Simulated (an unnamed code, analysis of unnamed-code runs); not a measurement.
# A hop of O in TiO2 (I4_1/amd), charge −2

Wanted: path and barrier of a jump of O in TiO2 (I4_1/amd) at charge −2. The case: O_i by the interstitialcy path, in a cell of 96 host atoms with 1 O put in.

Calculated with the unnamed code; plane-wave PAW DFT, PBEsol; nudged elastic band between two relaxed defect structures at fixed charge in a uniform background.

**1. Set-up**

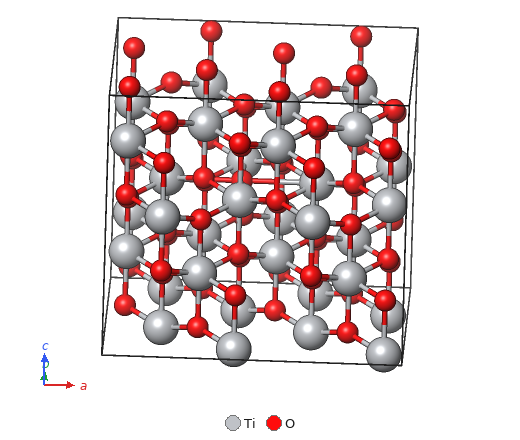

The cell as given, slightly off an axis (titanium light grey, oxygen red). Bonds to atoms that aren't drawn are left out.

The cell holds 97 atoms: 32 Ti and 65 O. Cell: a = 10.660 Å, b = 10.660 Å, c = 9.558 Å, α = 90.0°, β = 90.0°, γ = 90.0°. It derives from TiO2 (space group I4_1/amd). Nearest the centre at fractional (0.688, 0.312, 0.229): O64 at 0.96 Å, O97 at 0.96 Å, Ti53 at 2.12 Å, Ti56 at 2.12 Å, O70 at 2.19 Å, O95 at 2.19 Å, Ti52 at 2.38 Å, O68 at 2.76 Å. The cell carries charge −2.

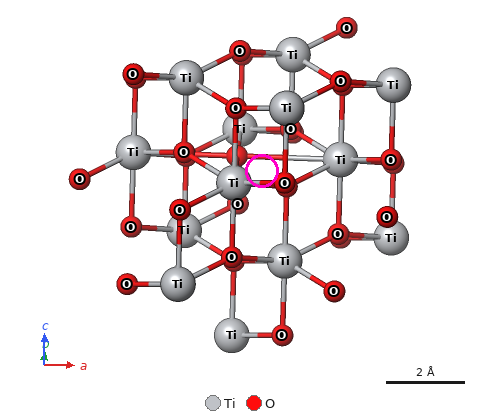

The atoms within 5 Å of the centre. A ring marks the middle of the ideal hop wherever no atom is near it. Bonds to atoms that aren't drawn are left out.

The cell's shortest repeat is 9.6 Å.

**2. Relaxation of the start point, charge −2**

A barrier is counted from a minimum, so both ends are relaxed first. Small random displacements break the symmetry of the ideal sites, so that the defect can distort if it gains by it. The charge of −2 is set by the electron count, and a uniform background keeps the cell neutral.

qm2.start/input.yaml

```yaml
crystal:
  lattice:
    - [7.53758642, 7.53758642, 0.0]
    - [-7.53758642, 7.53758642, 0.0]
    - [0.0, 0.0, 9.55830747]
  atoms:
    - { symbol: Ti, position: [0.0, 0.0, 0.0] }
    - { symbol: Ti, position: [0.0, 0.25, 0.5] }
[... 5 atom lines left out ...]
    - { symbol: Ti, position: [0.375, 0.375, 0.25] }
[... 2 atom lines left out ...]
    - { symbol: O, position: [0.375, 0.125, 0.95743051] }
    - { symbol: O, position: [0.375, 0.375, 0.45743051] }
    - { symbol: O, position: [0.0, 0.0, 0.20743051] }
[... 2 atom lines left out ...]
    - { symbol: O, position: [0.25, 0.25, 0.20743051] }
[... 2 atom lines left out ...]
    - { symbol: O, position: [0.375, 0.125, 0.54256949] }
    - { symbol: O, position: [0.375, 0.375, 0.04256949] }
[... 1 atom line left out ...]
    - { symbol: O, position: [0.0, 0.25, 0.29256949] }
[... 2 atom lines left out ...]
    - { symbol: Ti, position: [0.0, 0.5, 0.0] }
[... 11 atom lines left out ...]
    - { symbol: O, position: [0.0, 0.5, 0.20743051] }
[... 11 atom lines left out ...]
    - { symbol: Ti, position: [0.5, 0.0, 0.0] }
    - { symbol: Ti, position: [0.5, 0.25, 0.5] }
    - { symbol: Ti, position: [0.75, 0.0, 0.5] }
    - { symbol: Ti, position: [0.75, 0.25, 0.0] }
    - { symbol: Ti, position: [0.625, 0.125, 0.25] }
    - { symbol: Ti, position: [0.625, 0.375, 0.75] }
[... 1 atom line left out ...]
    - { symbol: Ti, position: [0.875, 0.375, 0.25] }
    - { symbol: O, position: [0.625, 0.125, 0.45743051] }
    - { symbol: O, position: [0.625, 0.375, 0.95743051] }
    - { symbol: O, position: [0.875, 0.125, 0.95743051] }
    - { symbol: O, position: [0.875, 0.375, 0.45743051] }
    - { symbol: O, position: [0.5, 0.0, 0.20743051] }
    - { symbol: O, position: [0.5, 0.25, 0.70743051] }
[... 1 atom line left out ...]
    - { symbol: O, position: [0.75, 0.25, 0.20743051] }
    - { symbol: O, position: [0.625, 0.125, 0.04256949] }
    - { symbol: O, position: [0.625, 0.375, 0.54256949] }
    - { symbol: O, position: [0.875, 0.125, 0.54256949] }
    - { symbol: O, position: [0.875, 0.375, 0.04256949] }
[... 1 atom line left out ...]
    - { symbol: O, position: [0.5, 0.25, 0.29256949] }
    - { symbol: O, position: [0.75, 0.0, 0.29256949] }
    - { symbol: O, position: [0.75, 0.25, 0.79256949] }
    - { symbol: Ti, position: [0.5, 0.5, 0.0] }
[... 1 atom line left out ...]
    - { symbol: Ti, position: [0.75, 0.5, 0.5] }
[... 1 atom line left out ...]
    - { symbol: Ti, position: [0.625, 0.625, 0.25] }
[... 3 atom lines left out ...]
    - { symbol: O, position: [0.625, 0.625, 0.45743051] }
[... 1 atom line left out ...]
    - { symbol: O, position: [0.875, 0.625, 0.95743051] }
[... 1 atom line left out ...]
    - { symbol: O, position: [0.5, 0.5, 0.20743051] }
[... 1 atom line left out ...]
    - { symbol: O, position: [0.75, 0.5, 0.70743051] }
    - { symbol: O, position: [0.75, 0.75, 0.20743051] }
    - { symbol: O, position: [0.625, 0.625, 0.04256949] }
[... 1 atom line left out ...]
    - { symbol: O, position: [0.875, 0.625, 0.54256949] }
[... 1 atom line left out ...]
    - { symbol: O, position: [0.5, 0.5, 0.79256949] }
[... 1 atom line left out ...]
    - { symbol: O, position: [0.75, 0.5, 0.29256949] }
[... 1 atom line left out ...]
    - { symbol: O, position: [0.625, 0.375, 0.25] }
total_charge: -2
basis:
  ecutwfc: 420
  xc_grid: 2
hamiltonian:
  xc: pbesol
kpoints:
  mp_grid: { grid: [1, 1, 1], shift: [0.25, 0.25, 0.25] }
scf:
  occupations: { method: fixed }
  max_iter: 100
output:
  forces: true
relax:
  f_tol: 0.02
  max_steps: 70
  random_displacement: { amplitude: 0.03, seed: 7307 }
```

Started as:

```console
$ dft run input.yaml --threads 32 --pin off --max-ram 84787MiB --backend cuda --events-out ev --progress --plain --runs-dir out --max-vram 78GiB
```

The log of the run:

```text
[... repeated set-up lines and file paths are left out, and long positions are rounded to six places ...]
[...]
Engine: dft, aarch64-unknown-linux-gnu
[...]
Pseudopotential: Ti, paw, valence charge 12, recommended cutoff 420 eV (normal), Ti.paw
Pseudopotential: O, paw, valence charge 6, recommended cutoff 420 eV (normal), O.paw
Functional definition: PBEsol
[...]
Crystal: 97 atoms, lattice volume = 1086.114 Å³
Basis set: ecut = 420 eV, 21163 PW (Γ), exchange–correlation on 144×144×128 points (8 copies of the dense FFT grid, shifted against one another)
Bands: 485, of which v1, the nominal top of the filled ones, is band 388 counted from 1 (387 counted from 0)
[...]
k-points: 1
[...]
SCF iter  19: F=-115727.638697 eV  HF=-115727.638700 eV  |F-HF|=2.73e-6  |Δ(HF+E_count)|=   8.01e-7  Δρ=2.02e-5  dr2=6.36e-6  ethr=1.29e-9  ⟨swp⟩=3.0  Hψ=1072  notcnv=0
SCF 1 converged in 19 iterations: F = -115727.638697 eV  dr2 = 6.36e-6
[...]
relax step   1: F+E_penalty+E_count = -115727.63869722 eV  Δ(F+E_penalty+E_count) = +0.000e0 eV  max|allowed force component| = 2.132e0 eV/Å  Δτ_max = 0.0000 Å  (19 SCF iters, dr2 threshold 1.00e-5 eV [...]
[... the SCF cycles and remarks between the steps are left out from here to the last step ...]
relax step   9: F+E_penalty+E_count = -115734.54508887 eV  Δ(F+E_penalty+E_count) = -2.026e-1 eV  max|allowed force component| = 4.327e-1 eV/Å  Δτ_max = 0.2000 Å  (6 SCF iters, dr2 threshold 1.00e-4 e [...]
relax step  10: F+E_penalty+E_count = -115734.61516284 eV  Δ(F+E_penalty+E_count) = -7.007e-2 eV  max|allowed force component| = 8.718e-2 eV/Å  Δτ_max = 0.1345 Å  (6 SCF iters, dr2 threshold 5.64e-5 e [...]
[...]
relax step  12: F+E_penalty+E_count = -115734.61789902 eV  Δ(F+E_penalty+E_count) = -7.576e-8 eV  max|allowed force component| = 1.833e-2 eV/Å  Δτ_max = 0.0000 Å  (4 SCF iters, accepted)
[...]
```

It took 11 s on 1 × NVIDIA GB200 with 32 threads of Arm Neoverse V2, shared host; peak memory 1.3 GiB; 34 s of CPU time.

The steps of the relaxation:

| step | energy less that of the first step (eV) | largest force component (eV/Å) |
| --- | --- | --- |
| 1 | 0.0000 | 2.1321 |
| 2 | -1.4262 | 2.1559 |
| 3 | -2.8023 | 2.5728 |
| 4 | -3.9954 | 2.3588 |
| 5 | -4.9768 | 1.8917 |
| 6 | -5.8797 | 1.8633 |
| 7 | -6.4368 | 1.3764 |
| 8 | -6.7038 | 0.7554 |
| 9 | -6.9064 | 0.4327 |
| 10 | -6.9765 | 0.0872 |
| 11 | -6.9792 | 0.0184 |
| 12 | -6.9792 | 0.0183 |

The atoms that moved most (Å, from the sites as typed, ahead of the random displacement, the mean shift of all atoms taken out):

| atom | dx | dy | dz | length |
| --- | --- | --- | --- | --- |
| O64 | 1.057 | 0.000 | -0.148 | 1.067 |
| O97 | 0.791 | -0.002 | -0.552 | 0.965 |
| Ti56 | -0.019 | -0.308 | -0.055 | 0.313 |
| Ti53 | -0.020 | 0.304 | -0.055 | 0.310 |
| O57 | -0.020 | 0.177 | -0.035 | 0.182 |
| O60 | -0.019 | -0.177 | -0.034 | 0.181 |
| O70 | -0.048 | -0.154 | 0.040 | 0.166 |
| O95 | -0.048 | 0.150 | 0.039 | 0.162 |

Neighbours of O97 at the end:

| atom | distance (Å) |
| --- | --- |
| Ti53 | 1.972 |
| Ti56 | 1.973 |
| Ti52 | 2.067 |
| O64 | 2.150 |
| O70 | 2.418 |
| O95 | 2.418 |
| O58 | 2.467 |
| O65 | 2.603 |
| O68 | 2.604 |

Numbers from this step:

* free energy: -115734.6179 eV
* r.m.s. move of the farther half of the atoms: 0.02171 Å
* largest move from the ideal geometry of this structure, a common shift of the far atoms taken out: 1.090 Å

The relaxation gained 6.979 eV and ended with a largest force component of 0.018 eV/Å.

**3. Relaxation of the end point, charge −2**

The end point is relaxed in the same cell and settings, so that the two energies compare. Atoms more than 3.2 Å from the middle of the hop start where the first relaxation left them, the nearer ones on or close to their ideal places, with small random displacements.

qm2.end/input.yaml

```yaml
crystal:
  lattice:
    - [7.53758642, 7.53758642, 0.0]
    - [-7.53758642, 7.53758642, 0.0]
    - [0.0, 0.0, 9.55830747]
  atoms:
    - { symbol: Ti, position: [-0.00064338, 0.00056208, -0.00112731] }
    - { symbol: Ti, position: [-0.00028009, 0.25052304, 0.49651838] }
[... 49 atom lines left out ...]
    - { symbol: Ti, position: [0.75, 0.25, 0.0] }
    - { symbol: Ti, position: [0.625, 0.125, 0.25] }
[... 2 atom lines left out ...]
    - { symbol: Ti, position: [0.875, 0.375, 0.25] }
[... 1 atom line left out ...]
    - { symbol: O, position: [0.625, 0.375, 0.95743051] }
[... 1 atom line left out ...]
    - { symbol: O, position: [0.875, 0.375, 0.45743051] }
[... 3 atom lines left out ...]
    - { symbol: O, position: [0.875, 0.125, 0.25] }
    - { symbol: O, position: [0.625, 0.125, 0.04256949] }
[... 2 atom lines left out ...]
    - { symbol: O, position: [0.875, 0.375, 0.04256949] }
[... 1 atom line left out ...]
    - { symbol: O, position: [0.5, 0.25, 0.29256949] }
[... 14 atom lines left out ...]
    - { symbol: O, position: [0.5, 0.5, 0.20743051] }
[... 9 atom lines left out ...]
    - { symbol: O, position: [0.75, 0.5, 0.29256949] }
[... 1 atom line left out ...]
    - { symbol: O, position: [0.75, 0.25, 0.207152] }
total_charge: -2
basis:
  ecutwfc: 420
  xc_grid: 2
hamiltonian:
  xc: pbesol
kpoints:
  mp_grid: { grid: [1, 1, 1], shift: [0.25, 0.25, 0.25] }
scf:
  occupations: { method: fixed }
  max_iter: 100
output:
  forces: true
relax:
  f_tol: 0.02
  max_steps: 70
  random_displacement: { amplitude: 0.01, seed: 7307 }
```

The log of the run:

```text
[...]
Crystal: 97 atoms, lattice volume = 1086.114 Å³
Basis set: ecut = 420 eV, 21163 PW (Γ), exchange–correlation on 144×144×128 points (8 copies of the dense FFT grid, shifted against one another)
Bands: 485, of which v1, the nominal top of the filled ones, is band 388 counted from 1 (387 counted from 0)
[...]
k-points: 1
[...]
SCF iter  15: F=-115728.604903 eV  HF=-115728.604905 eV  |F-HF|=1.45e-6  |Δ(HF+E_count)|=   3.53e-6  Δρ=1.46e-5  dr2=3.52e-6  ethr=1.29e-9  ⟨swp⟩=4.0  Hψ=1455  notcnv=0
SCF 1 converged in 15 iterations: F = -115728.604903 eV  dr2 = 3.52e-6
[...]
relax step   1: F+E_penalty+E_count = -115728.60490317 eV  Δ(F+E_penalty+E_count) = +0.000e0 eV  max|allowed force component| = 2.724e0 eV/Å  Δτ_max = 0.0000 Å  (15 SCF iters, dr2 threshold 1.00e-5 eV [...]
[...]
relax step   9: F+E_penalty+E_count = -115734.39131648 eV  Δ(F+E_penalty+E_count) = -2.711e-1 eV  max|allowed force component| = 2.449e-1 eV/Å  Δτ_max = 0.2000 Å  (7 SCF iters, dr2 threshold 1.00e-4 e [...]
[...]
relax step  13: F+E_penalty+E_count = -115734.45851779 eV  Δ(F+E_penalty+E_count) = -5.617e-4 eV  max|allowed force component| = 9.017e-3 eV/Å  Δτ_max = 0.0093 Å  (8 SCF iters, accepted)
[...]
```

Elapsed: 14 s, on 1 × NVIDIA GB200 with 32 threads; peak memory 1.3 GiB.

The steps of the relaxation:

| step | energy less that of the first step (eV) | largest force component (eV/Å) |
| --- | --- | --- |
| 1 | 0.0000 | 2.7236 |
| 2 | -1.3696 | 1.7482 |
| 3 | -2.1284 | 1.0014 |
| 4 | -2.6166 | 1.3843 |
| 5 | -3.2086 | 1.4157 |
| 6 | -3.9095 | 2.0151 |
| 7 | -4.8766 | 2.6644 |
| 8 | -5.5153 | 0.9995 |
| 9 | -5.7864 | 0.2449 |
| 10 | -5.7877 | 0.5566 |
| 11 | -5.8475 | 0.1639 |
| 12 | -5.8531 | 0.0323 |
| 13 | -5.8536 | 0.0090 |

The atoms that moved most (Å, from the sites as typed, ahead of the random displacement):

| atom | dx | dy | dz | length |
| --- | --- | --- | --- | --- |
| O64 | -0.451 | -0.933 | -1.182 | 1.572 |
| O97 | -0.450 | 0.084 | 0.103 | 0.469 |
| O65 | -0.449 | -0.065 | -0.079 | 0.460 |
| O59 | 0.074 | 0.399 | -0.088 | 0.415 |
| O71 | 0.078 | -0.232 | 0.173 | 0.300 |
| Ti52 | 0.209 | -0.050 | 0.124 | 0.248 |
| Ti53 | 0.209 | 0.067 | -0.101 | 0.241 |
| O22 | -0.057 | -0.222 | -0.042 | 0.233 |

Neighbours of O97 at the end:

| atom | distance (Å) |
| --- | --- |
| Ti56 | 1.824 |
| Ti53 | 2.023 |
| Ti52 | 2.072 |
| O64 | 2.312 |
| O68 | 2.481 |
| O95 | 2.605 |
| O70 | 2.609 |
| O65 | 2.687 |

Read from the output:

```
free energy                                                                                       : -115734.4585 eV
r.m.s. move of the farther half of the atoms                                                      : 0.04506 Å
largest move from the ideal geometry of this structure, a common shift of the far atoms taken out : 1.585 Å
```

The relaxation gained 5.854 eV and ended with a largest force component of 0.0090 eV/Å. The end lies 0.159 eV above the start.

[end of part 1 of 3]

[Logs are printed without paths, hosts, clocks, repeated set-up lines and the standing remarks that a program may print on its own settings, such as how far it seeks lower states.]

[Hosts, paths, dates, database ids (printed as entryN), source tags and the programs' standing remarks are cut or masked in the printed files.]
